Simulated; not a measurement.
# Predicting a coupling of Cs2MnS2 from a short series in isotropic strain

How does one exchange coupling of Cs2MnS2 follow strain? One row of the series is withheld as a test of the fit.

Calculated with an electronic-structure code; LDA with U = 4 eV on Mn d; plane-wave spin-polarised DFT, collinear, default PAW files, exchange couplings from one run's states.

In doubt: warnings of the run leave room for a lower electronic state (in some of the runs), so energies may not be the lowest and differences between runs may mislead.

## (1) The starting structure

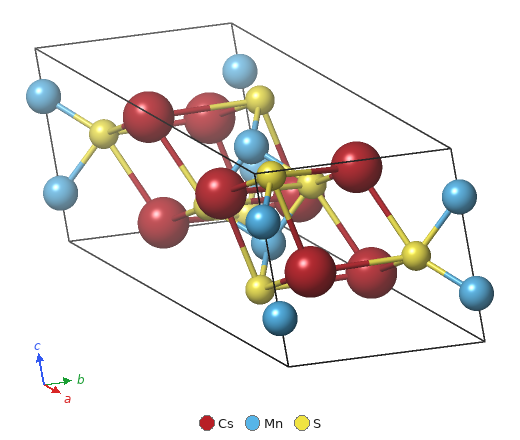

The starting structure, seen slightly off an axis (caesium red, manganese blue, sulfur yellow). This picture shows the conventional cell, with its axes. Bonds to atoms that aren't drawn are left out. Some periodic images of atoms are drawn too.

## (2) The reference run

input.yaml reads:

```yaml
crystal:
  lattice:
    - [7.6868785229, -3.685804219, 0.0]
    - [7.6868785229, 3.685804219, 0.0]
    - [-2.7502016202, 0.0, 5.9043801506]
  atoms:
    - { symbol: Cs, position: [0.48889036, 0.81003947, 0.64940749] }
    - { symbol: Cs, position: [0.51110964, 0.18996053, 0.35059251] }
    - { symbol: Cs, position: [0.18996053, 0.51110964, 0.85059251] }
    - { symbol: Cs, position: [0.81003947, 0.48889036, 0.14940749] }
    - { symbol: Mn, position: [3.699e-05, 0.99996301, 0.75], spin: 4.2 }
    - { symbol: Mn, position: [0.99996301, 3.699e-05, 0.25], spin: -4.2 }
    - { symbol: S, position: [0.08063938, 0.73096034, 0.40597654] }
    - { symbol: S, position: [0.91936062, 0.26903966, 0.59402346] }
    - { symbol: S, position: [0.26903966, 0.91936062, 0.09402346] }
    - { symbol: S, position: [0.73096034, 0.08063938, 0.90597654] }
magnetization:
  spin_polarized: true
kpoints:
  mp_grid: { grid: [4, 4, 6] }
  band_path:
    path:
      - [0.0, 0.0, 0.0]
      - [-0.3199489082, 0.3199489082, 0.0]
      - [-0.6800510918, -0.3199489082, 0.0]
      - [-0.5, -0.5, 0.0]
      - [0.0, 0.0, 0.0]
      - [-0.5, -0.5, 0.5]
      - [-0.749761949, -0.250238051, 0.5]
    npoints: 11
hamiltonian:
  xc: lda
  hubbard:
    sites: [{ species: Mn, l: d, u_eff: 4.0, starting_ns: occupation_matrices }]
    projectors: ortho-atomic
scf:
  occupations: { method: fermi_dirac, width: 0.05 }
  lower_state_search: "off"
output:
  write_bands: true
  eigenstates:
    nscf_kmesh: { grid: [4, 4, 6] }
    top_band: c90
    exchange_couplings: { magnetic: [{ species: Mn }] }
checkpoint:
  read: ground.run
```

Launch:

```sh
$ dft run input.yaml --threads 4 --pin off --max-ram 15360MiB --backend cpu --events-out ev --progress --plain --runs-dir out
```

Numbers of over 12 decimals in the logs are rounded to 6 here.

Log:

```text
[...]
k-point 0 ↑: bands = [... 41 lower, 4.3282, 4.4396, 4.6440, 4.6652, 7.1223, 8.3313, 8.3789, 8.4050, ... 11 higher]
  k-point 1 ↑: bands = [... 41 lower, 4.2549, 4.3716, 4.7000, 4.7161, 7.4757, 8.2430, 8.2921, 8.3849, ... 11 higher]
  k-point 2 ↑: bands = [... 41 lower, 4.0294, 4.4009, 4.7548, 4.8264, 8.0806, 8.1598, 8.1972, 8.3189, ... 11 higher]
  k-point 33 ↓: bands = [... 41 lower, 4.0090, 4.4090, 4.7734, 4.8674, 8.0617, 8.0987, 8.2739, 8.3859, ... 11 higher]
Occupation matrices written to <dir>
[key lines of the parts left out:]
SCF converged after 13 iterations
Magnetization: 0.0000 μB (45.0000 up, 45.0000 down)
Free energy (F): -33187.162851 eV
Fermi energy:    6.071212 eV
```

Elapsed: 8.2 min, on 4 threads of Arm Neoverse V2, shared host; peak memory 3.8 GiB; 32 min of CPU time.

The state is antiferromagnetic, the couplings are taken by the formula for constrained moments, and E = −Σ J_ij e_i·e_j over ordered pairs of unit vectors. The series follows the Mn–Mn pairs at 3.26 Å that are the strongest in this run. The other runs scale the cell and the atoms with it by 1 + ε, without relaxing, and converge the same order anew.

## (3) The series

| strain ε (%) | J (meV) | mean-field temperature (K) | largest moment (μB) | cheapest rotation on the mesh | gap |
| --- | --- | --- | --- | --- | --- |
| -4 | -34.88 | 529 | 4.05 | negative | open |
| -2 | -26.86 | 409 | 4.15 | negative | open |
| 0 | -20.64 | 315 | 4.23 | negative | open |
| +2 | ? | ? | ? | ? | ? |
| +4 | -12.1 | 185 | 4.37 | negative | open |

The cheapest rotation is the lowest energy of a small turn of the moments; a negative one marks a state that is not the lowest by its couplings. Wanted: J at strain ε = +2 %.

## (4) The fit

J is a net of several terms, and no law is assured; as a first guess try a power of the distance, |J| ∝ d^(−n), a straight line of ln|J| against ln(1 + ε): ln|J| = a + b ln(1 + ε), with n = −b.

| x = ln(1 + ε) | y = ln\|J\| | x − x̄ | y − ȳ | fit |
| --- | --- | --- | --- | --- |
| -0.04082 | 3.552 | -0.0354 | 0.461 | 3.559 |
| -0.02020 | 3.291 | -0.0148 | 0.200 | 3.286 |
| 0 | 3.027 | 0.00545 | -0.0635 | 3.019 |
| 0.03922 | 2.493 | 0.0447 | -0.598 | 2.499 |

With x̄ = -0.005451 and ȳ = 3.091, least squares gives b = Σ(x − x̄)(y − ȳ)/Σ(x − x̄)² = -13.25 and a = ȳ − b x̄ = 3.019. At x = 0.01980 the line gives y = 2.756, so J = -15.7 meV.

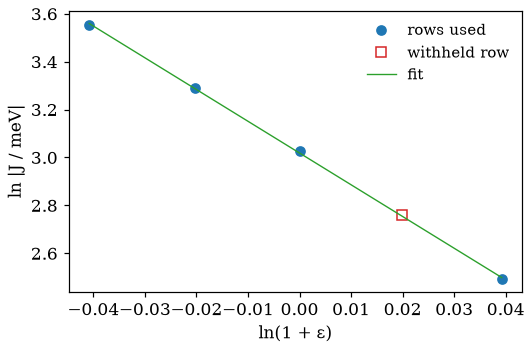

The straight-line fit, with the withheld run beside it.

## (5) Outcome

- J predicted by the fit: -15.7 meV
- J of the withheld run: -15.8 meV
- mean-field temperature of the withheld run: 242 K
- largest moment of the withheld run: 4.30 μB
- its cheapest rotation and gap: negative, open

The fit predicts -15.7 meV, and the withheld run gave -15.8 meV: a miss of under 1 %. The line holds the rows used within 1 % of J. In 5 of the 5 runs the program gave no Tyablikov temperature (state not lowest). In every row the state is not the lowest by its own couplings, so another order may lie lower. Where the cheapest rotation is negative the state is not the lowest by its own couplings, or nearly so, and the mean-field temperature can be that of another order; the fit is made on J alone.

**Limits.** Computed site moments are counted inside spheres whose size follows the cell. Atoms were strained with the cell and not relaxed. Temperatures are mean-field values for classical spins, which lie above the model's own transition. Against total energies, these couplings put the other orders at 83 meV («ferro ++», self-consistent 85) a magnetic atom above «antiferro +−» (free energies at a smearing of 0.05 eV; pairs out to 9.8 Å, the last 1 Å of which moves the sums by up to 0.17 meV; q in fractions of the reciprocal vectors of the smallest cell). The cell is a computed entry of a database, at its computed volume; whether it is the phase that this substance takes at low temperature was not checked, so the results belong to this structure alone. Left out of this account: 1 Monte Carlo run that failed a check (kept pairs that miss the full mean field or do not join the spins in all directions, a cold end out of equilibrium, or a doubtful anisotropy). The program's own search for lower states was off in the run that this rests on.

[Logs and program files are shortened in this print: banners, set-up blocks, solver, clock and traceback lines can be left out without a mark of their own.]

[Logs are printed without paths, hosts, clocks, repeated set-up lines and the standing remarks that a program may print on its own settings, such as how far it seeks lower states.]

[Hosts, paths, dates, database ids (printed as entryN), source tags and the programs' standing remarks are cut or masked in the printed files.]

[Where a cell is said to come from a database of computed structures, the database is the Materials Project.]
